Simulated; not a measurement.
# Sc_C (+1) in a 128-atom cell of C (Fd-3m), part 2 of 2

Wanted: the geometry of Sc_C at charge +1 in C (Fd-3m), and the states that it brings. We take a cell of 128 host atoms with 1 C taken out and 1 Sc put in.

Plane-wave PAW DFT, PBEsol; relaxation and single points of a defect supercell at fixed charge in a uniform background.

So far: The starting structure; Geometry, PBEsol.

### Step 2. Geometry, PBEsol (continued)

Level of this step: plane-wave PAW DFT, PBEsol; relaxation of all atoms of a defect supercell at fixed charge in a uniform background; PAW set soft_1.

Step by step:

| step | energy less that of the first step (eV) | largest force component (eV/Å) |
| --- | --- | --- |
| 1 | 0.0000 | 15.7797 |
| 2 | -16.3594 | 9.4090 |
| 3 | -23.1860 | 2.4834 |
| 4 | -23.8233 | 0.5600 |
| 5 | -23.8190 | 0.9434 |
| 6 | -23.9890 | 0.7353 |
| 7 | -24.1169 | 0.8273 |
| 8 | -24.1772 | 0.5892 |
| 9 | -24.2321 | 0.1971 |
| 10 | -24.2347 | 0.1013 |
| 11 | -24.2355 | 0.0197 |
| 12 | -24.2355 | 0.0196 |

Relaxation step 5 was tried and not accepted.

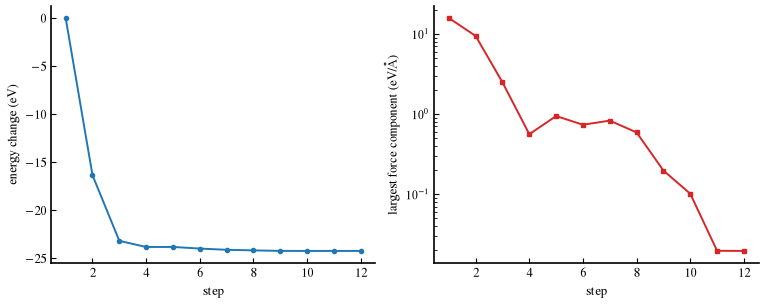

Energy and largest force along the relaxation.

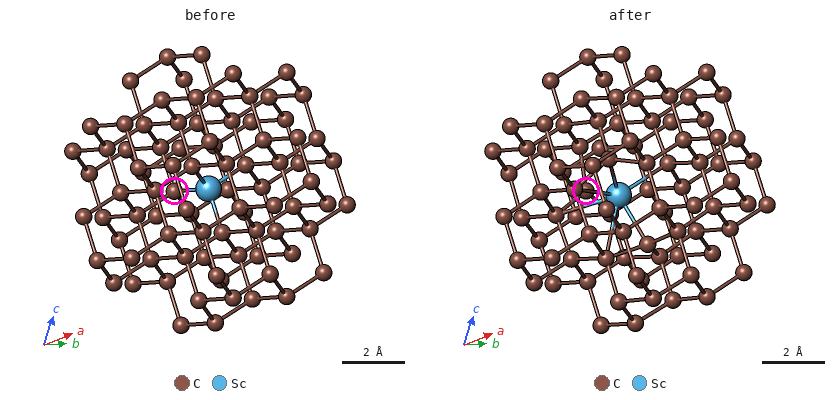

Before and after: the atoms that start within 5 Å of the centre. C54, which moves most, is ringed if it is among them.

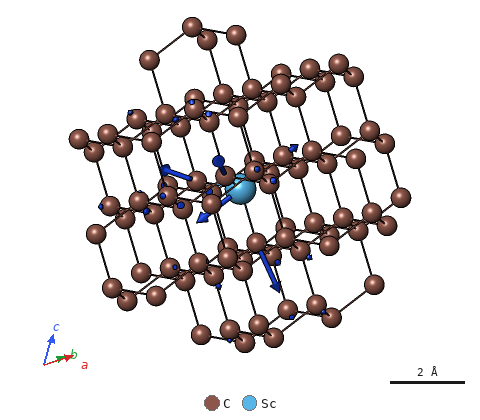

Displacements in the relaxation from the typed sites near the centre, exaggerated, the mean shift taken out; the longest in the cell stands for 0.43 Å.

The atoms that moved most (Å, from the sites as typed, ahead of the random displacement, the mean shift of all atoms taken out):

| atom | dx | dy | dz | length |
| --- | --- | --- | --- | --- |
| C54 | 0.296 | -0.218 | -0.218 | 0.427 |
| C84 | -0.218 | -0.217 | 0.296 | 0.427 |
| C78 | -0.218 | 0.295 | -0.217 | 0.427 |
| Sc85 | -0.237 | -0.238 | -0.237 | 0.411 |
| C86 | 0.060 | 0.060 | 0.061 | 0.105 |
| C53 | 0.045 | -0.035 | -0.035 | 0.067 |
| C83 | -0.035 | -0.034 | 0.045 | 0.067 |
| C77 | -0.035 | 0.045 | -0.034 | 0.066 |

The largest force component ends at 0.0196 eV/Å, within the tolerance of 0.02 eV/Å. The energy fell by 24.24 eV, counted from the randomly displaced start.

Neighbours of Sc85 at the end:

| atom | distance (Å) |
| --- | --- |
| C84 | 1.879 |
| C54 | 1.879 |
| C78 | 1.880 |
| C86 | 2.055 |
| C83 | 2.244 |
| C53 | 2.244 |
| C77 | 2.245 |
| C52 | 2.592 |
| C46 | 2.592 |
| C76 | 2.593 |
| C91 | 2.605 |
| C61 | 2.605 |
| C55 | 2.605 |
| C115 | 2.606 |
| C79 | 2.606 |
| C109 | 2.607 |

### Step 3. Single point on the relaxed structure

Defect states can disperse in a cell of this size, so the energy is taken again at a 2×2×2 shifted mesh, on the relaxed structure. This run also reports how far each state near the gap is spread, and the spin density at the nuclei.

The sampling is now a 2×2×2 shifted mesh.

qp1_M2.point/input.yaml reads:

```yaml
crystal:
  checkpoint: "../qp1_M2.relax.run"
  host: checkpoint
total_charge: 1
basis:
  ecutwfc: 420
  xc_grid: 2
hamiltonian:
  xc: pbesol
  pseudopotentials: { kind: paw, paw: { folder: soft_1 }, xc_functional: pbe }
kpoints:
  mp_grid: { grid: [2, 2, 2], shift: [0.5, 0.5, 0.5] }
magnetization:
  spin_polarized: true
  initial_magnetization: 2
  spin_locking: { lock_magnetization: hard }
scf:
  occupations: { method: fermi_dirac, width: 0.01 }
  max_iter: 60
output:
  forces: true
  eigenvalues: true
  charged_corrections:
    epsilon: 5.87
    static_epsilon: 5.87
    defect_position: [0.5, 0.5, 0.5]
  eigenstates: { localisation: true }
  populations: true
  efg: {}
checkpoint:
  read: "../qp1_M2.relax.run"
  write: "../qp1_M2.point.run"
  compress: false
  write_wavefunctions: false
  write_every: 100000
```

Command:

```sh
$ dft run input.yaml --threads 4 --pin off --max-ram 15073MiB --backend cpu --events-out ev --progress --plain --runs-dir out
```

Numbers of over 12 decimals in the logs are rounded to 6 here.

The log of the run:

```text
[...]
crystal.checkpoint: the structure is that of <dir>, a `relax` run, at its step 12: its result, under pbesol at a charge of 1 e; 128 atoms read, 0 with a starting moment; crystal.structure_sha256 for this input is
[...]
Crystal: 128 atoms, lattice volume = 718.100 Å³
Basis set: ecut = 420 eV, 14163 PW (Γ), exchange–correlation on 144×144×144 points (8 copies of the dense FFT grid, shifted against one another)
Bands: 388, of which v1, the nominal top of the filled ones, is band 259 counted from 1 (258 counted from 0)
Symmetry: 1 space group operations
[...]
k-points: 4 of 8 (time reversal used)
[...]
Starting moments: Σ|m| = 2 μB on 128 of 128 sites; this step starts from the density that it was given
[...]
SCF iter   8: F=-33440.758894 eV  HF=-33440.758894 eV  |F-HF|=4.40e-9  |Δ(HF+E_count)|=   4.71e-9  Δρ=4.81e-7 (↑3.15e-7 ↓4.81e-7)  dr2=5.59e-9  dr2_m=3.62e-10  M=2.000 μB ∫|m|=2.087 μB  ethr=2.58e-12  ⟨swp⟩=3.0  Hψ=5441  notcnv=0
SCF 1 converged in 8 iterations: F = -33440.758894 eV  dr2 = 5.59e-9
[...]
SCF converged after 8 iterations
Stability checked in part: among states of this total moment the steps that led to this state did not find it unstable. No probe was made; neither looks for a lower state of another moment (fixed_total_moment; see scf.lower_state_search)
Magnetization: 2.0000 μB (260.0000 up, 258.0000 down)
Absolute magnetization: 2.0904 μB (∫|ρ↑−ρ↓|, with the PAW one-centre terms)
[...]
Per-site moments (μB) at R_I (Å): [(-9.028275096727918e-6, 0.634079), (0.00108537, 0.633987), (-3.674735413752051e-5, 0.633041), [... 125 left out ...]
Free energy (F): -33440.758894 eV
[...]
Internal energy: -33440.758894 eV  (E = F + TS)
E sigma→0 (E₀):  -33440.758894 eV
Fermi energy:    14.197056 (↑ 15.797496, ↓ 14.133683) eV
[...]
--- Forces (eV/Å), atoms counted from 1 ---
  atom   1  C      0.02787370     0.02733278     0.02756103
  atom   2  C     -0.02976301    -0.02935045    -0.02879739
  [... 50 atoms left out ...]
  atom  53  C      0.03466241    -0.04681758    -0.04394056
  atom  54  C     -0.24286759     0.02678739     0.01550902
  [... 23 atoms left out ...]
  atom  78  C      0.03766111    -0.24549979     0.00998479
  [... 4 atoms left out ...]
  atom  83  C     -0.04988222    -0.05284501     0.02649835
  atom  84  C      0.02627047     0.00736002    -0.23571984
  atom  85  Sc     0.08808100     0.10284193     0.07656383
  atom  86  C      0.02728905     0.02295424     0.00309679
  atom  87  C      0.01853340     0.01779222    -0.08407457
  [... 5 atoms left out ...]
  atom  93  C      0.01329253    -0.08409552     0.01760476
  [... 23 atoms left out ...]
  atom 117  C     -0.09076540     0.01445340     0.01991643
  [... 11 atoms left out ...]
  max |Σ_I F_I| component: 7.34e-5 eV/Å
--- PAW observables at the nuclei: V_zz in 10²¹ V/m², potentials from the cell's mean, atoms counted from 1 ---
  [... 104 lines on atoms farther from the defect left out ...]
  atom  53  C  V_zz =    -0.630757   η = 0.1702   by run symmetry: allowed
            electrostatic potential = -418.798482 V   contact ρ = 860.002963 e/Å³   contact ρ_s (e/Å³): all electrons -0.047793, valence -0.040397
  atom  54  C  V_zz =    -2.393969   η = 0.4521   by run symmetry: allowed
[...]
atom  78  C  V_zz =    -2.394041   η = 0.4524   by run symmetry: allowed
[...]
atom  83  C  V_zz =    -0.629814   η = 0.1640   by run symmetry: allowed
[...]
atom  84  C  V_zz =    -2.396403   η = 0.4508   by run symmetry: allowed
[...]
atom  85  Sc V_zz =    -2.388308   η = 0.0107   by run symmetry: allowed
[...]
atom  86  C  V_zz =    -4.049396   η = 0.0012   by run symmetry: allowed
[...]
atom  87  C  V_zz =    -0.516468   η = 0.3400   by run symmetry: allowed
[...]
atom  93  C  V_zz =    -0.518060   η = 0.3390   by run symmetry: allowed
[...]
atom 117  C  V_zz =    -0.519193   η = 0.3364   by run symmetry: allowed
[...]
--- Charged-cell corrections in eV (Makov–Payne, q = +1.000 e, ε = 5.870) ---
[...]
E_corr1          = +0.395605  (monopole, q²α_M/2εL)
[...]
--- Band table (eV; the first three rows and the last of 8) ---
[...]
[... further k-points left out ...]
--- Löwdin populations: 128 sites ---
  site symbol       q [e]    m [muB]
     0      C      3.9822    -0.0001
     1      C      3.9818     0.0019
  [... 50 atoms left out ...]
    52      C      3.9836     0.0048
    53      C      4.0491     0.3107
  [... 23 atoms left out ...]
    77      C      4.0494     0.3104
  [... 4 atoms left out ...]
    82      C      3.9836     0.0048
    83      C      4.0492     0.3102
    84     Sc     10.3646     0.4196
    85      C      4.2326     0.0240
    86      C      3.9738     0.0050
  [... 5 atoms left out ...]
    92      C      3.9737     0.0050
  [... 23 atoms left out ...]
   116      C      3.9737     0.0050
  [... 11 atoms left out ...]
  spilling = 0.003277 (of n_electrons = 518.000000)
```

Run time: 3.9 min. Hardware: 4 threads of Arm Neoverse V2, shared host; peak memory 5.6 GiB.

The column dr2 measures how far the density is from self-consistency, as an energy; F and HF (Harris–Foulkes) agree once it is small.

Under PBEsol at a 2×2×2 shifted mesh the largest force component on this structure is 0.25 eV/Å, so it isn't at rest in these settings.

From eigenstates.tsv, first k-point; energies on the run's zero. The participation number counts the atoms that a state is spread over, of 128; bands count from 0.

| spin | band | energy (eV) | occupation | participation | largest share on | share |
| --- | --- | --- | --- | --- | --- | --- |
| down | 252 | 12.424 | 1.00 | 113.2 | C2 | 0.02 |
| down | 253 | 12.818 | 1.00 | 100.1 | C86 | 0.03 |
| down | 254 | 13.260 | 1.00 | 14.5 | Sc85 | 0.12 |
| down | 255 | 13.338 | 1.00 | 102.0 | C78 | 0.03 |
| down | 256 | 13.339 | 1.00 | 102.3 | C54 | 0.03 |
| down | 257 | 13.812 | 1.00 | 8.5 | C86 | 0.30 |
| down | 258 | 14.462 | 0.00 | 10.3 | Sc85 | 0.19 |
| down | 259 | 14.467 | 0.00 | 10.3 | C54 | 0.22 |
| down | 260 | 17.709 | 0.00 | 4.7 | Sc85 | 0.45 |
| down | 261 | 17.710 | 0.00 | 4.7 | Sc85 | 0.45 |
| down | 262 | 18.146 | 0.00 | 50.6 | Sc85 | 0.11 |
| up | 254 | 12.890 | 1.00 | 68.8 | C86 | 0.06 |
| up | 255 | 13.232 | 1.00 | 67.1 | C78 | 0.06 |
| up | 256 | 13.233 | 1.00 | 67.5 | C54 | 0.07 |
| up | 257 | 13.695 | 1.00 | 7.0 | C86 | 0.34 |
| up | 258 | 13.974 | 1.00 | 17.8 | Sc85 | 0.14 |
| up | 259 | 13.978 | 1.00 | 17.8 | C54 | 0.16 |
| up | 260 | 17.533 | 0.00 | 4.1 | Sc85 | 0.49 |
| up | 261 | 17.533 | 0.00 | 4.1 | Sc85 | 0.49 |
| up | 262 | 18.037 | 0.00 | 30.4 | Sc85 | 0.15 |
| up | 263 | 18.038 | 0.00 | 30.7 | Sc85 | 0.15 |
| up | 264 | 18.189 | 0.00 | 82.6 | Sc85 | 0.05 |

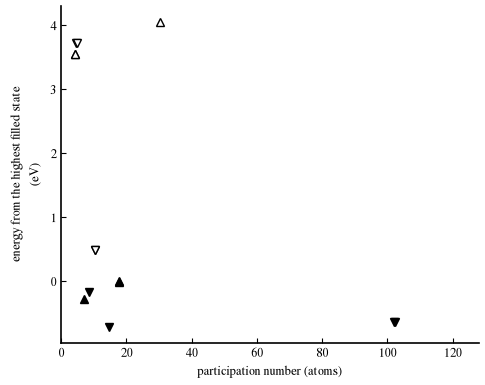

States next to the filling edge at the first k-point: energy against spread. Filled marks are occupied, open marks empty; triangles up and down are the spins.

Under PBEsol at the first k-point of a 2×2×2 shifted mesh, the highest filled state is spin up, spread over 18 of 128 atoms, and the lowest empty one, 0.48 eV above it, is spin down, spread over 10 of 128 atoms.

Valence electrons by atom (Löwdin), nearest atoms first, with the excess over far atoms of the same element, which can also hold differences between inequivalent host sites (the log counts sites from 0):

| atom | distance from the centre (Å) | electrons | excess |
| --- | --- | --- | --- |
| Sc85 | 0.41 | 10.365 | - |
| C86 | 1.64 | 4.233 | 0.250 |
| C84 | 1.96 | 4.049 | 0.067 |
| C54 | 1.96 | 4.049 | 0.067 |
| C78 | 1.97 | 4.049 | 0.067 |
| C93 | 2.51 | 3.974 | -0.008 |
| C117 | 2.52 | 3.974 | -0.008 |
| C87 | 2.52 | 3.974 | -0.008 |

The largest moments in the atoms' spheres: Sc85 0.23, C54 0.15, C78 0.15, C84 0.15, C30 0.02, C24 0.02 μB.

Isotropic hyperfine couplings from the contact spin densities (Fermi contact term with core polarisation, no dipolar part), the largest:

| atom | isotope | distance from the centre (Å) | contact spin density (e/Å³) | A (MHz) |
| --- | --- | --- | --- | --- |
| Sc85 | 45Sc | 0.41 | 1.07 | 85.9 |
| C54 | 13C | 1.96 | 0.143 | 11.9 |
| C78 | 13C | 1.97 | 0.142 | 11.9 |
| C84 | 13C | 1.96 | 0.142 | 11.9 |
| C90 | 13C | 3.92 | 0.105 | 8.7 |
| C30 | 13C | 3.92 | 0.105 | 8.7 |
| C72 | 13C | 3.92 | 0.104 | 8.7 |
| C24 | 13C | 3.92 | 0.104 | 8.7 |
| C102 | 13C | 3.92 | 0.104 | 8.7 |
| C114 | 13C | 3.92 | 0.104 | 8.7 |

From the caveats of place-levels on the PBEsol run of this state at a 2×2×2 shifted mesh, each cut to its opening words:

- charge +1 (2 μB): it parts from the run at its places by a charge that spreads by about 1.5 Å along one vector (1.4 Å or more is wide), by its potential at epsilon 5.87, taken [...]

### Step 4. What came out

| Quantity | Value |
| --- | --- |
| charge | +1 |
| total moment | 2.00 μB, locked in the input |
| energy over the lowest state of this charge, uncorrected | 0.16 eV |
| energy gained in the first finished relaxation of this state as set up | 24.24 eV, from the randomly displaced start |
| largest displacement from the ideal sites | 0.43 Å |
| neighbours of Sc85 | C 1.88, C 1.88, C 1.88, C 2.05, C 2.24, C 2.24, C 2.24 Å |
| correction by place-levels, image charge and alignment (PBEsol) | 0.56 eV |
| move of Sc85 off its site | 0.41 Å |
| highest filled state at the first k-point | spin up, spread over 18 of 128 atoms |
| lowest empty state at the first k-point | 0.48 eV above it, spin down, spread over 10 of 128 atoms |

**Reading.** At charge +1 the cell relaxes by 24.24 eV from its start (a figure that depends in part on that start) in its first finished relaxation; after the last one (PBEsol) atoms stand up to 0.43 Å from the ideal sites; at the first k-point the highest filled state is spread over 18 of 128 atoms and the lowest empty one lies 0.48 eV above it. place-levels (PBEsol) holds charge +1 at 0 μB (lowest) and 2 μB (0.17 eV over the lowest), and puts (+1/0) at 0.51 eV above the valence top, with a gap of 4.02 eV. Another run of this charge, with another spin or start, lies 0.16 eV lower under PBEsol at a 2×2×2 shifted mesh, a margin that sampling or further relaxation can turn. The energy fell by 24.236 eV from the randomly displaced start; against the sites as typed, C54 ends farthest off, by 0.43 Å, once the mean shift is taken out. Keep in mind: PBEsol makes the gap too small and tends to spread out bound carriers; force components of up to 0.25 eV/Å remain in a run at the final settings.

[Logs are printed without paths, hosts, clocks, repeated set-up lines and the standing remarks that a program may print on its own settings, such as how far it seeks lower states.]

[Hosts, paths, dates, database ids (printed as entryN), source tags and the programs' standing remarks are cut or masked in the printed files.]

[A defect's name tells the site on which it was built; relaxed atoms can leave that site.]

[For some hosts the program warned that the k-mesh of the response run may be too coarse for force constants and the static dielectric constant; such warnings are not shown here.]
